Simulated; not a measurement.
# Absorption coefficient of ZnWO₄

ZnWO₄ (space group P2/c, No. 13), a = 4.699 Å, b = 5.729 Å, c = 4.937 Å and β = 90.6°. The program computed the response with r²SCAN, for independent particles, on a mesh of 6 × 4 × 4 k-points with the bands interpolated in between, with Gaussian lines of 0.17 eV full width. The curve follows from the dielectric function for the field along x.

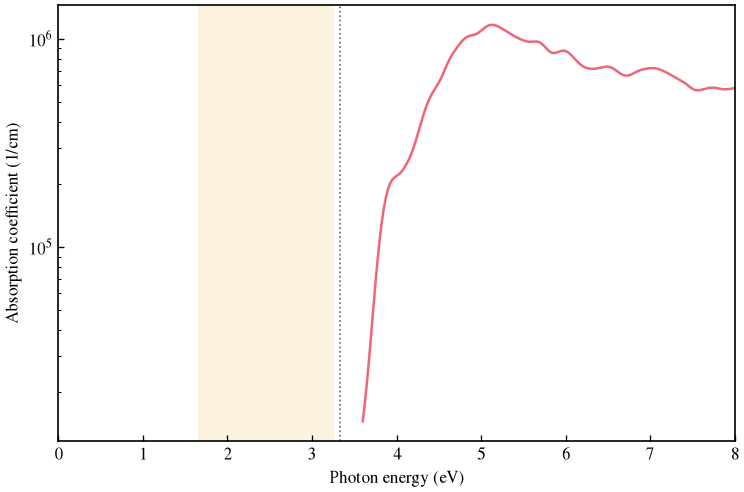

The dotted line marks the smallest vertical gap, 3.33 eV. The absorption curve is drawn from 3.6 eV on, since nearer the gap the width of the lines shapes it. At 4.5 eV the coefficient is 620000 per cm, so the intensity falls to 1/e within 16.2 nm. Visible light is shaded. All of it lies below the calculated gap, so a perfect crystal would be colourless at this level.

The attraction between electron and hole is left out; it would move strength to lower energies. Local fields are left out too. The gap of r²SCAN is as a rule too small: direct transitions that show just above it here may need more energy in the real crystal. Spin–orbit coupling, sizeable for W, isn't included.

The run (SCF, optical response and bands, r2SCAN, ZnWO4, 12 atoms, k-mesh 4×4×4, cutoff 500 eV, dense mesh 6×4×4) took 46 s on 4 threads of AMD EPYC 9R45 (Zen 5), shared host.
